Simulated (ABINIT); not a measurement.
# Barium (Im-3m): electron-phonon coupling, part 3 of 5

Wanted: the coupling constant λ of Barium (Im-3m) at ambient pressure.

ABINIT 10.8.3; DFT PBEsol, scalar-relativistic, plane waves, PseudoDojo norm-conserving pseudopotentials.

So far. Step 3 (Relaxing the cell and atoms): The volume changes by -7.1 % in this run and stands -7.1 % from the first cell. The relaxed cell has a = 4.891 Å (conventional setting).

The database entry behind the starting cell differs from later determinations by our own check (0.1 to 0.3 % short, probably kX units), so it need not match the best structure at ambient conditions.

## 7. Interpolated phonon bands

anaddb transforms the dynamical matrices to force constants and back along the path; points of the mesh come back as solved, but for the sum rule and, in polar crystals, the LO-TO term at Γ; the rest is interpolation.

anaddb.abi reads:

```
ddb_filepath "all_DDB"
output_file "anaddb.abo"
outdata_prefix "anaddb"
ifcflag 1
ngqpt 4 4 4
nqshft 1
q1shft 0.0 0.0 0.0
asr 1
chneut 0
dipdip 0
dipquad 0
quadquad 0
enunit 0
eivec 0
nph1l 62
qph1l 
    0.0 0.0 0.0 1.0
    0.05 -0.05 0.05 1.0
    0.1 -0.1 0.1 1.0
    0.15 -0.15 0.15 1.0
    0.2 -0.2 0.2 1.0
    0.25 -0.25 0.25 1.0
    0.3 -0.3 0.3 1.0
    0.35 -0.35 0.35 1.0
    0.4 -0.4 0.4 1.0
    0.45 -0.45 0.45 1.0
    0.5 -0.5 0.5 1.0
    0.45 -0.45 0.5 1.0
    0.4 -0.4 0.5 1.0
    0.35 -0.35 0.5 1.0
    0.3 -0.3 0.5 1.0
    0.25 -0.25 0.5 1.0
    0.2 -0.2 0.5 1.0
    0.15 -0.15 0.5 1.0
    0.1 -0.1 0.5 1.0
    0.05 -0.05 0.5 1.0
    0.0 0.0 0.5 1.0
    0.0 0.0 0.45 1.0
    0.0 0.0 0.4 1.0
    0.0 0.0 0.35 1.0
    0.0 0.0 0.3 1.0
    0.0 0.0 0.25 1.0
    0.0 0.0 0.2 1.0
    0.0 0.0 0.15 1.0
    0.0 0.0 0.1 1.0
    0.0 0.0 0.05 1.0
    0.0 0.0 0.0 1.0
    0.025 0.025 0.025 1.0
    0.05 0.05 0.05 1.0
    0.075 0.075 0.075 1.0
    0.1 0.1 0.1 1.0
    0.125 0.125 0.125 1.0
    0.15 0.15 0.15 1.0
    0.175 0.175 0.175 1.0
    0.2 0.2 0.2 1.0
    0.225 0.225 0.225 1.0
    0.25 0.25 0.25 1.0
    0.275 0.175 0.275 1.0
    0.3 0.1 0.3 1.0
    0.325 0.025 0.325 1.0
    0.35 -0.05 0.35 1.0
    0.375 -0.125 0.375 1.0
    0.4 -0.2 0.4 1.0
    0.425 -0.275 0.425 1.0
    0.45 -0.35 0.45 1.0
    0.475 -0.425 0.475 1.0
    0.5 -0.5 0.5 1.0
    0.25 0.25 0.25 1.0
    0.225 0.225 0.275 1.0
    0.2 0.2 0.3 1.0
    0.175 0.175 0.325 1.0
    0.15 0.15 0.35 1.0
    0.125 0.125 0.375 1.0
    0.1 0.1 0.4 1.0
    0.075 0.075 0.425 1.0
    0.05 0.05 0.45 1.0
    0.025 0.025 0.475 1.0
    0.0 0.0 0.5 1.0
```

mrgddb.in reads:

```
all_DDB
merged
8
dfpt_gammao_DDB
dfpt_qo_DS1_DDB
dfpt_qo_DS2_DDB
dfpt_qo_DS3_DDB
dfpt_qo_DS4_DDB
dfpt_qo_DS5_DDB
dfpt_qo_DS6_DDB
dfpt_qo_DS7_DDB
```

Run with:

```bash
mrgddb < mrgddb.in > mrgddb.log
OMP_NUM_THREADS=1 anaddb anaddb.abi > anaddb.log
```

Numbers of over 12 decimals in the logs are rounded to 6 here.

anaddb.abo, the main output file:

```text
[banners, grids, parts of the stress and lines that vanish by symmetry left out]
-outvars_anaddb: echo values of input variables ----------------------

 Flags :
[...]
Phonon wavevector (reduced coordinates) :  0.00000  0.00000  0.00000
 Phonon energies in Hartree :
[...]
Phonon frequencies in cm-1    :
-  0.000000E+00  0.000000E+00  0.000000E+00
[...]
Phonon wavevector (reduced coordinates) :  0.05000 -0.05000  0.05000
 Phonon energies in Hartree :
[...]
Phonon frequencies in cm-1    :
-  1.098165E+01  1.098165E+01  1.218501E+01
[...]
Phonon wavevector (reduced coordinates) :  0.10000 -0.10000  0.10000
 Phonon energies in Hartree :
[...]
Phonon frequencies in cm-1    :
-  2.204133E+01  2.204133E+01  2.347246E+01
[...]
Phonon wavevector (reduced coordinates) :  0.15000 -0.15000  0.15000
 Phonon energies in Hartree :
[...]
Phonon frequencies in cm-1    :
-  3.289590E+01  3.289590E+01  3.328773E+01
  Phonon wavevector (reduced coordinates) :  0.20000 -0.20000  0.20000
 Phonon energies in Hartree :
[...]
Phonon frequencies in cm-1    :
-  4.161076E+01  4.296831E+01  4.296831E+01
  Phonon wavevector (reduced coordinates) :  0.25000 -0.25000  0.25000
 Phonon energies in Hartree :
[...]
Phonon frequencies in cm-1    :
-  4.896383E+01  5.178393E+01  5.178393E+01
  Phonon wavevector (reduced coordinates) :  0.30000 -0.30000  0.30000
 Phonon energies in Hartree :
[...]
Phonon frequencies in cm-1    :
-  5.601948E+01  5.925554E+01  5.925554E+01
  Phonon wavevector (reduced coordinates) :  0.35000 -0.35000  0.35000
 Phonon energies in Hartree :
[...]
Phonon frequencies in cm-1    :
-  6.298347E+01  6.554684E+01  6.554684E+01
  Phonon wavevector (reduced coordinates) :  0.40000 -0.40000  0.40000
 Phonon energies in Hartree :
[...]
Phonon frequencies in cm-1    :
-  6.926260E+01  7.064268E+01  7.064268E+01
  Phonon wavevector (reduced coordinates) :  0.45000 -0.45000  0.45000
 Phonon energies in Hartree :
[...]
Phonon frequencies in cm-1    :
-  7.373334E+01  7.411226E+01  7.411226E+01
  Phonon wavevector (reduced coordinates) :  0.50000 -0.50000  0.50000
 Phonon energies in Hartree :
[...]
Phonon frequencies in cm-1    :
-  7.536079E+01  7.536079E+01  7.536079E+01
  Phonon wavevector (reduced coordinates) :  0.45000 -0.45000  0.50000
 Phonon energies in Hartree :
[...]
Phonon frequencies in cm-1    :
-  7.390287E+01  7.473162E+01  7.536672E+01
  Phonon wavevector (reduced coordinates) :  0.40000 -0.40000  0.50000
 Phonon energies in Hartree :
[...]
Phonon frequencies in cm-1    :
-  6.969968E+01  7.293756E+01  7.541582E+01
  Phonon wavevector (reduced coordinates) :  0.35000 -0.35000  0.50000
 Phonon energies in Hartree :
[...]
Phonon frequencies in cm-1    :
-  6.324337E+01  7.023147E+01  7.557986E+01
[...]
Phonon wavevector (reduced coordinates) :  0.17500  0.17500  0.32500
 Phonon energies in Hartree :
[...]
Phonon frequencies in cm-1    :
-  4.883792E+01  5.843356E+01  6.780171E+01
  Phonon wavevector (reduced coordinates) :  0.15000  0.15000  0.35000
 Phonon energies in Hartree :
[...]
Phonon frequencies in cm-1    :
-  4.480556E+01  5.772168E+01  7.033133E+01
  Phonon wavevector (reduced coordinates) :  0.12500  0.12500  0.37500
 Phonon energies in Hartree :
[...]
Phonon frequencies in cm-1    :
-  4.051911E+01  5.676803E+01  7.264703E+01
  Phonon wavevector (reduced coordinates) :  0.10000  0.10000  0.40000
 Phonon energies in Hartree :
[...]
Phonon frequencies in cm-1    :
-  3.610196E+01  5.563273E+01  7.468474E+01
  Phonon wavevector (reduced coordinates) :  0.07500  0.07500  0.42500
 Phonon energies in Hartree :
[...]
Phonon frequencies in cm-1    :
-  3.179645E+01  5.444332E+01  7.637139E+01
  Phonon wavevector (reduced coordinates) :  0.05000  0.05000  0.45000
 Phonon energies in Hartree :
[...]
Phonon frequencies in cm-1    :
-  2.800616E+01  5.338071E+01  7.763619E+01
  Phonon wavevector (reduced coordinates) :  0.02500  0.02500  0.47500
 Phonon energies in Hartree :
[...]
Phonon frequencies in cm-1    :
-  2.530773E+01  5.263991E+01  7.842069E+01
  Phonon wavevector (reduced coordinates) :  0.00000  0.00000  0.50000
 Phonon energies in Hartree :
[...]
Phonon frequencies in cm-1    :
-  2.431335E+01  5.237362E+01  7.868663E+01
-
```

Wall time 0.76 s (1 thread of AMD EPYC 9R14 (Zen 4), shared host).

Read from the output:

```yaml
lowest_frequency_on_the_path: 0 cm⁻¹
```

Anaddb. Phonon branches along the path, in cm⁻¹:

```tsv
point	branch 1	branch 2	branch 3
Γ	0	0	0
H	75	75	75
N	24	52	79
Γ	0	0	0
P	59	59	59
H	75	75	75
jump to P	59	59	59
N	24	52	79
```

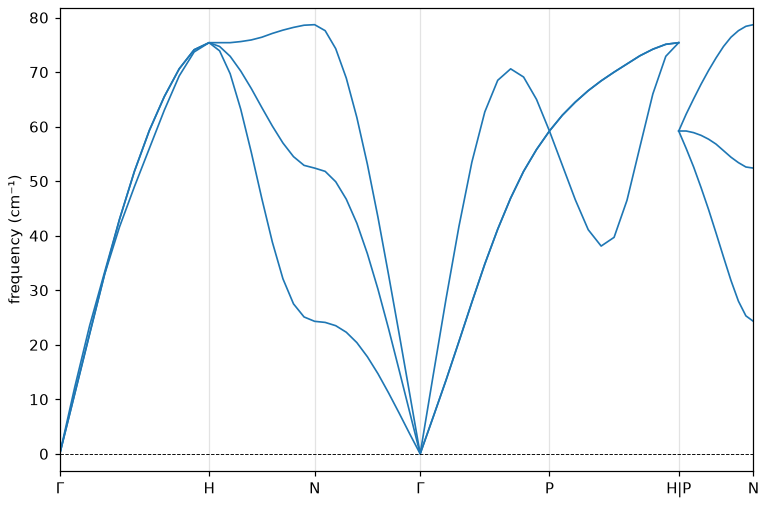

Phonon branches along the path.

All branches are real along the path.

## 8. Density of states

Sums over the zone need many more wavevectors than were solved, so the interpolation is sampled on a dense mesh.

anaddb.abi reads:

```
ddb_filepath "all_DDB"
output_file "anaddb.abo"
outdata_prefix "anaddb"
ifcflag 1
ngqpt 4 4 4
nqshft 1
q1shft 0.0 0.0 0.0
asr 1
chneut 0
dipdip 0
dipquad 0
quadquad 0
prtdos 2
ng2qpt 13 13 13
dosdeltae 4.5563e-06
ntemper 11
temperinc 100.0
tempermin 0.0
```

Run with:

```bash
OMP_NUM_THREADS=1 anaddb anaddb.abi > anaddb.log
```

anaddb.abo, the main output file:

```text
[banners, grids, parts of the stress and lines that vanish by symmetry left out]
-outvars_anaddb: echo values of input variables ----------------------

 Flags :
     ifcflag         1
 Miscellaneous information :
         asr         1
      chneut         0
 Interatomic Force Constants Inputs :
      dipdip         0
     dipquad         0
    quadquad         0
      ifcana         0
      ifcout         0
 Description of grid 1 :
        brav         1
       ngqpt         4         4         4
      nqshft         1
      q1shft
                     0.00000000E+00  0.00000000E+00  0.00000000E+00
 Phonon DOS information :
   dosdeltae  4.55630000E-06
    dossmear  4.55633525E-06
 Description of grid 2 (Fourier interp. or BZ sampling):
      ng2qpt        13        13        13
      ngrids         4
      q2shft         0.00000000E+00  0.00000000E+00  0.00000000E+00

================================================================================

 read the DDB information and perform some checks

  ==== Info on the Cryst% object ====
 Real(R)+Recip(G) space primitive vectors, cartesian coordinates (Bohr,Bohr^-1):
 R(1)= -4.6212494  4.6212494  4.6212494  G(1)=  0.0000000  0.1081958  0.1081958
 R(2)=  4.6212494 -4.6212494  4.6212494  G(2)=  0.1081958  0.0000000  0.1081958
 R(3)=  4.6212494  4.6212494 -4.6212494  G(3)=  0.1081958  0.1081958  0.0000000
 Unit cell volume ucvol=  3.9476460E+02 bohr^3
 Angles (23,13,12)=  1.09471221E+02  1.09471221E+02  1.09471221E+02 degrees
 Time-reversal symmetry is present
 Reduced atomic positions [iatom, xred, symbol]:
    1)    0.0000000  0.0000000  0.0000000  Ba

 DDB file with 8 blocks has been read.

================================================================================

 Calculation of the interatomic forces

       Homogeneous q point set in the B.Z.
 Grid q points  :       64
  1)   0.00000000E+00  0.00000000E+00  0.00000000E+00
  2)   2.50000000E-01  0.00000000E+00  0.00000000E+00
  3)   5.00000000E-01  0.00000000E+00  0.00000000E+00
  4)  -2.50000000E-01  0.00000000E+00  0.00000000E+00
  5)   0.00000000E+00  2.50000000E-01  0.00000000E+00
  6)   2.50000000E-01  2.50000000E-01  0.00000000E+00
  7)   5.00000000E-01  2.50000000E-01  0.00000000E+00
  8)  -2.50000000E-01  2.50000000E-01  0.00000000E+00
  9)   0.00000000E+00  5.00000000E-01  0.00000000E+00
 10)   2.50000000E-01  5.00000000E-01  0.00000000E+00
 11)   5.00000000E-01  5.00000000E-01  0.00000000E+00
 12)  -2.50000000E-01  5.00000000E-01  0.00000000E+00
 13)   0.00000000E+00 -2.50000000E-01  0.00000000E+00
 14)   2.50000000E-01 -2.50000000E-01  0.00000000E+00
[...]
58)   2.50000000E-01  5.00000000E-01 -2.50000000E-01
 59)   5.00000000E-01  5.00000000E-01 -2.50000000E-01
 60)  -2.50000000E-01  5.00000000E-01 -2.50000000E-01
 61)   0.00000000E+00 -2.50000000E-01 -2.50000000E-01
 62)   2.50000000E-01 -2.50000000E-01 -2.50000000E-01
 63)   5.00000000E-01 -2.50000000E-01 -2.50000000E-01
 64)  -2.50000000E-01 -2.50000000E-01 -2.50000000E-01

 The interatomic forces have been obtained

================================================================================

 Calculation of phonon density of states

 Average speed of sound partial sums:     0.7011709455E-03 (at units)
-                                   =           1.5339 [km/s]

 Debye frequency from partial sums:     0.3725588069E-03 (Ha)
-                                 =     0.2451319191E+01 (THz)
-Debye temperature from partial sums:     0.1176447665E+03 (K)

 Average speed of sound:     0.5829546327E-03 (at units)
-                      =           1.2753 [km/s]

 Debye frequency from DOS:     0.3097459811E-03 (Ha)
-                        =     0.2038030651E+01 (THz)
-Debye temperature from DOS:     0.9781004486E+02 (K)

-
```

Wall time 0.79 s (1 thread).

Read from the output:

```yaml
share_of_modes_beyond_3i_cm_minus1_on_the_dense_interpolated_mesh: 0
zero_point_energy_per_atom: 9.61 meV
heat_capacity_at_300_k: 24.80 J/(mol atoms K)
vibrational_entropy_at_300_k: 61.45 J/(mol atoms K)
```

The phonon density of states has structure finer than the step of the table below, so its rows give means over 10 cm⁻¹, whole bins alone (the curve runs from -30 to 109 cm⁻¹). Peaks (cm⁻¹: height): 37.0: 0.0571, 53.0: 0.0661, 72.0: 0.102.

Tetrahedra. Table of phonon density of states by wavenumber; means over each step:

```tsv
wavenumber (cm⁻¹)	phonon density of states (1/cm⁻¹/cell)
-10	0
0	8.2e-5
10	0.00240
20	0.0150
30	0.0458
40	0.0471
50	0.0503
60	0.0535
70	0.0724
80	0.0145
90	0
```

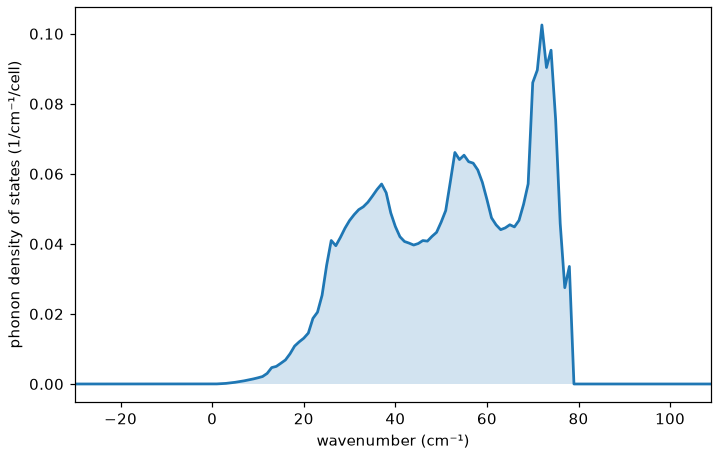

Phonon density of states against wavenumber.

Harmonic thermodynamic functions per atom, summed over the density of states scaled to three modes an atom; melting is ignored. Thermodynamic functions:

```tsv
T (K)	F_vib (meV/atom)	S (J/mol-atom/K)	C_V (J/mol-atom/K)
0	9.61	0	0
50	5.56	19.05	20.57
100	-8.71	34.6	23.72
200	-54.24	51.43	24.63
300	-113.1	61.45	24.8
400	-180.7	68.6	24.86
500	-254.7	74.15	24.89
600	-334	78.69	24.91
700	-417.6	82.53	24.92
800	-504.9	85.86	24.92
900	-595.4	88.79	24.93
1000	-688.9	91.42	24.93
```

At 300 K the heat capacity has reached 99 % of the Dulong-Petit value.

## 9. Levels on a dense mesh

The coupling is a sum over pairs of states at the Fermi level and needs a much denser mesh than the density does.

nscf.abi reads:

```
# bands on a dense mesh
iscf -2
getden_filepath "gso_DEN"
tolwfr 1.0d-16
nbdbuf 2
prtwf 1

# basis, mesh and filling
ecut 21.5
ngkpt 16 16 16
nshiftk 1
shiftk 0.0 0.0 0.0
istwfk *1
occopt 7
tsmear 0.01
nband 11
nstep 100
diemac 1000000.0
prtebands 0
prtgsr 0

# cell and atoms
acell 3*1.0 Angstrom
rprim 
    -2.445459851 2.445459851 2.445459851
    2.445459851 -2.445459851 2.445459851
    2.445459851 2.445459851 -2.445459851
ntypat 1
znucl 56
natom 1
typat 1
xred 
    0.0 0.0 0.0
pp_dirpath "./pseudo"
pseudos "Ba.upf"
```

Run with:

```bash
OMP_NUM_THREADS=1 mpirun -n 4 abinit nscf.abi > nscf.log
```

nscf.abo, the main output file:

```text
[banners, grids, parts of the stress and lines that vanish by symmetry left out]
- input  file    -> nscf.abi
- output file    -> nscf.abo
- root for input  files -> nscfi
[...]
Symmetries : space group Im -3 m (#229); Bravais cI (body-center cubic)
[...]
mpw =        1926          nfft =       46656          nkpt =         145
[...]
== DATASET  1 ==================================================================
[...]
cutoff_energies: {ecut:  21.5, pawecutdg:  -1.0, }
[...]
-outvars: echo values of variables after computation
            acell      1.8897261259E+00  1.8897261259E+00  1.8897261259E+00 Bohr
================================================================================
```

Run time: 13 s. Hardware: 4 MPI ranks; 50 s of CPU time.

(Continued in part 4 of 5.)

[Host names and launcher messages were left out of these logs when they were recorded.]

[Logs are printed without paths, hosts, clocks, repeated set-up lines and the standing remarks that a program may print on its own settings, such as how far it seeks lower states.]

[Hosts, paths, dates, database ids (printed as entryN), source tags and the programs' standing remarks are cut or masked in the printed files.]
